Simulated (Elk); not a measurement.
```cif
data_structure
_symmetry_space_group_name_H-M 'P 1'
_symmetry_Int_Tables_number 1
_cell_length_a 4.8500
_cell_length_b 4.8500
_cell_length_c 4.8500
_cell_angle_alpha 90.000
_cell_angle_beta 90.000
_cell_angle_gamma 90.000
_cell_volume 114.08
loop_
_atom_site_label
_atom_site_type_symbol
_atom_site_fract_x
_atom_site_fract_y
_atom_site_fract_z
_atom_site_occupancy
S1 S 0.75000 0.75000 0.25000 1
S2 S 0.25000 0.75000 0.75000 1
S3 S 0.25000 0.25000 0.25000 1
S4 S 0.75000 0.25000 0.75000 1
Be1 Be 0.50000 0.50000 0.00000 1
Be2 Be 0.00000 0.50000 0.50000 1
Be3 Be 0.00000 0.00000 0.00000 1
Be4 Be 0.50000 0.00000 0.50000 1
```

Space group F-43m.

The calculation used Kohn-Sham DFT of a periodic cell, PBE, APW+lo converged in Elk 11.2.3 (patched build).

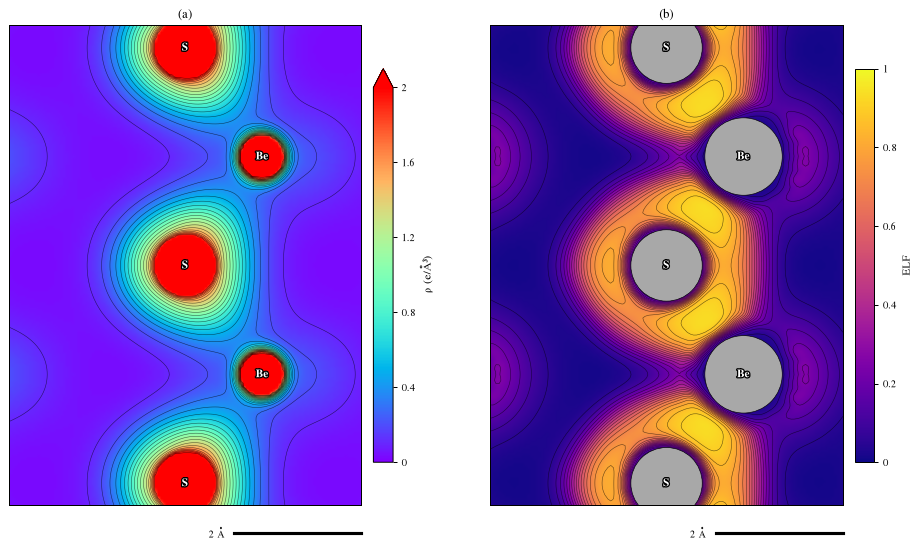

BeS. (a) electron density; (b) ELF on the (101) plane of the conventional cell. Grey discs cover the atomic cores in the ELF map.

Q: What does the map show?

A:
- Atoms in the plane: S and Be.
- Be–S (2.10 Å): ρ is about 0.67 e/Å³ halfway; the ELF peaks at about 0.95 between the atoms; a polar covalent bond.
- Between the atoms the lowest density in this plane is 0.02 e/Å³.

Cost: the PBE single point behind this (2 atoms in its input) took 63 s of wall time on 4 threads of AMD EPYC 9R14 (Zen 4). Command: `OMP_NUM_THREADS=4 elk`. The host was shared with other jobs.
